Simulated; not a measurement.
**GeH3O (doublet): from a generated start to a stationary point**

Aim: relax a generated start of GeH3O (doublet) and see which bonds hold.

The runs use an electronic-structure code, Gaussian basis; UKS PBE0/def2-TZVP.

## 1. Where the work starts

5 atoms, charge 0, spin multiplicity 2.

Atoms are counted from 1 here; the program's logs count them from 0.

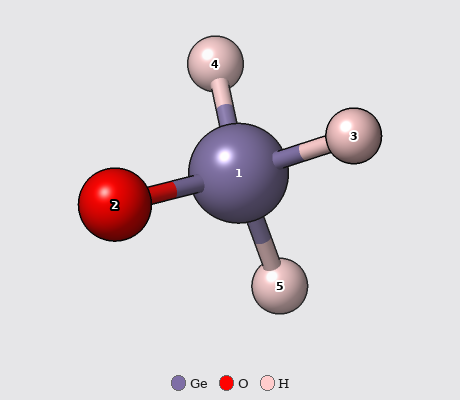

The starting geometry (germanium purple, oxygen red, hydrogen pink); atoms are numbered from 1 in the order of the file.

The start was built by rule and, where that kept it together, relaxed with GFN2-xTB. Sticks and bond lists go by distance. No spin-orbit coupling is included. 

## 2. Relaxation

Contents of in.yaml:

```yaml
crystal:
  periodic: [false, false, false]
  atoms:
    - {symbol: Ge, position_ang: [-0.263925, -0.001242, 0.001510]}
    - {symbol: O, position_ang: [1.358406, 0.006395, -0.007771]}
    - {symbol: H, position_ang: [-0.853923, 1.403257, 0.009191]}
    - {symbol: H, position_ang: [-0.837034, -0.711329, 1.221391]}
    - {symbol: H, position_ang: [-0.851012, -0.703895, -1.216041]}
basis:
  gaussian: {orbitals: def2-TZVP}
magnetization: {spin_polarized: true, initial_magnetization: 1}
hamiltonian: {xc: pbe0}
relax: {f_tol: 0.004, max_steps: 80}
```

The run is started by

```sh
$ dft run in.yaml --threads 1 --pin off --events-out ev --progress --plain --max-ram 2176MiB
```

Standard output:

```text
Functional definition: PBE0
  name "PBE0"
  cite "Adamo & Barone, J. Chem. Phys. 110, 6158 (1999) doi:10.1063/1.478522"
  cite "Perdew, Burke & Ernzerhof, Phys. Rev. Lett. 77, 3865 (1996) doi:10.1103/PhysRevLett.77.3865"
  parent pbe
  parameter a = 0.25
  parameter kappa = 0.804
  parameter beta = 0.06672455060314922
  exchange = (1 - a)*pbe_x(kappa = kappa, mu = beta*pi^2/3) + a*exact_x
  correlation = pbe_c(beta = beta)
684 factors; their error is unknown
mean field evaluation 1: about -58595.0874 eV, gradient 4.3e1 eV
mean field evaluation 2: about -58538.9317 eV, gradient 1.2e2 eV
mean field evaluation 4: about -58602.4325 eV, gradient 7.4e0 eV
mean field evaluation 8: about -58602.6906 eV, gradient 1.9e-1 eV
mean field evaluation 16: about -58602.9663 eV, gradient 5.6e-5 eV
mean field evaluation 32: about -58602.9524 eV, gradient 2.0e0 eV
mean field evaluation 64: about -58602.9670 eV, gradient 6.3e-3 eV
mean field -58602.96638718 eV, -2153.6192922117 hartree, gradient 2.5e-10 eV, S^2 0.755773; 4 other end points of the search recorded, 0 dependent functions left out
the calculation of the forces begins
reference -58602.96641112 eV, -2153.6192930912 hartree; 22, 21 occupied and 75, 76 virtual orbitals, 684 factors
WARN: the results are in doubt because the forces break the atoms' symmetry
relax step   1: F+E_penalty+E_count = -58602.96638718 eV  Δ(F+E_penalty+E_count) = +0.000e0 eV  max|allowed force component| = 6.056e0 eV/Å  Δτ_max = 0.0000 Å  (329 SCF iters, accepted)
these checks for a lower state are left out or cut short: starts, cluster_reference, orbital_swaps, neighbouring_geometries, increment
684 factors; their error is unknown
mean field -58603.34304465 eV, -2153.6331341183 hartree, gradient 9.2e-8 eV, S^2 0.755040; 0 other end points of the search recorded, 0 dependent functions left out
the calculation of the forces begins
reference -58603.34306895 eV, -2153.6331350111 hartree; 22, 21 occupied and 75, 76 virtual orbitals, 684 factors
relax step   2: F+E_penalty+E_count = -58603.34304465 eV  Δ(F+E_penalty+E_count) = -3.767e-1 eV  max|allowed force component| = 2.983e0 eV/Å  Δτ_max = 0.0634 Å  (89 SCF iters, accepted)
these checks for a lower state are left out or cut short: starts, cluster_reference, orbital_swaps, neighbouring_geometries, increment
684 factors; their error is unknown
mean field evaluation 96: about -58603.4640 eV, gradient 2.1e-5 eV
mean field -58603.46403538 eV, -2153.6375804456 hartree, gradient 4.7e-6 eV, S^2 0.754333; 0 other end points of the search recorded, 0 dependent functions left out
the calculation of the forces begins
reference -58603.46405989 eV, -2153.6375813464 hartree; 22, 21 occupied and 75, 76 virtual orbitals, 684 factors
relax step   3: F+E_penalty+E_count = -58603.46403538 eV  Δ(F+E_penalty+E_count) = -1.210e-1 eV  max|allowed force component| = 4.804e-1 eV/Å  Δτ_max = 0.0960 Å  (51 SCF iters, accepted)
these checks for a lower state are left out or cut short: starts, cluster_reference, orbital_swaps, neighbouring_geometries, increment
684 factors; their error is unknown
mean field -58603.47074914 eV, -2153.6378271718 hartree, gradient 5.9e-9 eV, S^2 0.754089; 0 other end points of the search recorded, 0 dependent functions left out
the calculation of the forces begins
reference -58603.47077369 eV, -2153.6378280739 hartree; 22, 21 occupied and 75, 76 virtual orbitals, 684 factors
relax step   4: F+E_penalty+E_count = -58603.47074914 eV  Δ(F+E_penalty+E_count) = -6.714e-3 eV  max|allowed force component| = 1.993e-1 eV/Å  Δτ_max = 0.0912 Å  (104 SCF iters, accepted)
these checks for a lower state are left out or cut short: starts, cluster_reference, orbital_swaps, neighbouring_geometries, increment
684 factors; their error is unknown
mean field evaluation 128: about -58603.4785 eV, gradient 2.6e-6 eV
mean field -58603.47854232 eV, -2153.6381135657 hartree, gradient 2.6e-6 eV, S^2 0.754231; 0 other end points of the search recorded, 0 dependent functions left out
the calculation of the forces begins
reference -58603.47856690 eV, -2153.6381144690 hartree; 22, 21 occupied and 75, 76 virtual orbitals, 684 factors
relax step   5: F+E_penalty+E_count = -58603.47854232 eV  Δ(F+E_penalty+E_count) = -7.793e-3 eV  max|allowed force component| = 8.111e-2 eV/Å  Δτ_max = 0.0505 Å  (52 SCF iters, accepted)
these checks for a lower state are left out or cut short: starts, cluster_reference, orbital_swaps, neighbouring_geometries, increment
684 factors; their error is unknown
mean field -58603.47905689 eV, -2153.6381324761 hartree, gradient 8.5e-6 eV, S^2 0.754208; 0 other end points of the search recorded, 0 dependent functions left out
the calculation of the forces begins
reference -58603.47908147 eV, -2153.6381333790 hartree; 22, 21 occupied and 75, 76 virtual orbitals, 684 factors
relax step   6: F+E_penalty+E_count = -58603.47905689 eV  Δ(F+E_penalty+E_count) = -5.146e-4 eV  max|allowed force component| = 9.960e-3 eV/Å  Δτ_max = 0.0070 Å  (52 SCF iters, accepted)
these checks for a lower state are left out or cut short: starts, cluster_reference, orbital_swaps, neighbouring_geometries, increment
684 factors; their error is unknown
mean field -58603.47906852 eV, -2153.6381329031 hartree, gradient 1.3e-7 eV, S^2 0.754208; 0 other end points of the search recorded, 0 dependent functions left out
the calculation of the forces begins
reference -58603.47909309 eV, -2153.6381338061 hartree; 22, 21 occupied and 75, 76 virtual orbitals, 684 factors
relax step   7: F+E_penalty+E_count = -58603.47906852 eV  Δ(F+E_penalty+E_count) = -1.162e-5 eV  max|allowed force component| = 9.813e-4 eV/Å  Δτ_max = 0.0013 Å  (82 SCF iters, accepted)
684 factors; their error is unknown
mean field evaluation 160: about -58603.2034 eV, gradient 4.4e-2 eV
mean field evaluation 192: about -58603.4528 eV, gradient 1.4e-1 eV
mean field -58603.47906852 eV, -2153.6381329031 hartree, gradient 1.3e-7 eV, S^2 0.754208; 3 other end points of the search recorded, 0 dependent functions left out
the calculation of the forces begins
reference -58603.47909309 eV, -2153.6381338061 hartree; 22, 21 occupied and 75, 76 virtual orbitals, 684 factors
Total energy: -58603.47909309 eV, -2153.6381338061 hartree
Atom 0 at    -0.374553    -0.029075     0.002072 Å, force     0.000057     0.000098    -0.000072 eV/Å
Atom 1 at     1.417703     0.067523    -0.007953 Å, force    -0.000888     0.000278     0.000069 eV/Å
Atom 2 at    -0.784884     1.452506     0.008947 Å, force     0.000589    -0.000981    -0.000013 eV/Å
Atom 3 at    -0.845622    -0.752762     1.272797 Å, force     0.000160     0.000299    -0.000804 eV/Å
Atom 4 at    -0.860132    -0.745006    -1.267583 Å, force     0.000083     0.000306     0.000821 eV/Å
Dipole moment:    -0.424293    -0.021349     0.002377 e Å
```

Wall time 56 s (1 thread of Intel Xeon 6975P-C, shared host); peak memory 0.3 GiB.

Relaxation path:

```
step  energy from step 1 (eV)  largest force component (eV/Å)
   1                   0.0000                          6.0559
   2                  -0.3767                          2.9827
   3                  -0.4976                          0.4804
   4                  -0.5044                          0.1993
   5                  -0.5122                          0.0811
   6                  -0.5127                          0.0100
   7                  -0.5127                          0.0010
```

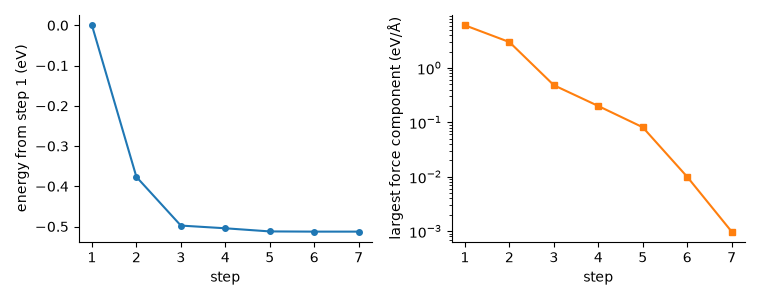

Energy and largest force along the relaxation.

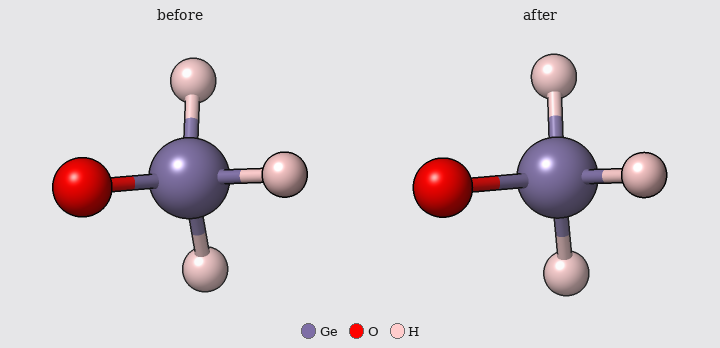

The geometry before (left) and after (right).

Bonds that changed most:

```
  bond  before (Å)  after (Å)  change (Å)
Ge1–O2       1.622      1.795      +0.173
Ge1–H3       1.523      1.537      +0.014
Ge1–H4       1.523      1.536      +0.013
Ge1–H5       1.523      1.536      +0.013
```

Mulliken charges at the end point, from the report:

```
atom  value (e)
 Ge1       0.29
  O2      -0.33
  H3       0.03
  H4       0.01
  H5       0.01
```

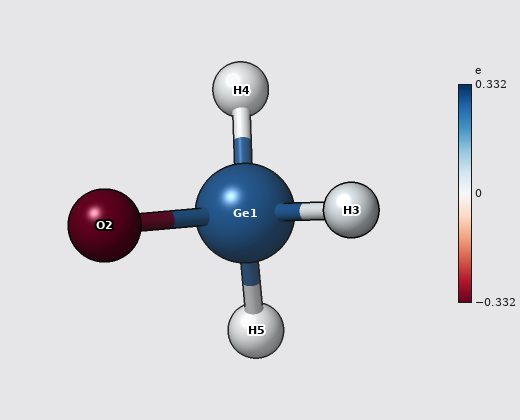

Mulliken charges at the end point, from the report, as colours on the atoms.

At the end: Bond lengths: Ge1–O2 1.795 Å, Ge1–H3 1.537 Å, Ge1–H4 1.536 Å, Ge1–H5 1.536 Å. Angles: O2–Ge1–H3 102.4°, O2–Ge1–H4 109.6°, O2–Ge1–H5 109.6°, H3–Ge1–H4 111.6°, H3–Ge1–H5 111.6°, H4–Ge1–H5 111.5°.

## 3. Summary of results

```
                  quantity           value
                     steps               7
             energy gained        0.513 eV
shift from the start (rms)         0.085 Å
              total energy  -58603.4791 eV
             dipole moment          2.04 D
                      ⟨S²⟩           0.754
```

The bonds of the start are those of the end. Ge1–O2 went from 1.622 to 1.795 Å. No vibrations were run, so this is a stationary point, not a proven minimum, and this spin need not be the ground state's.
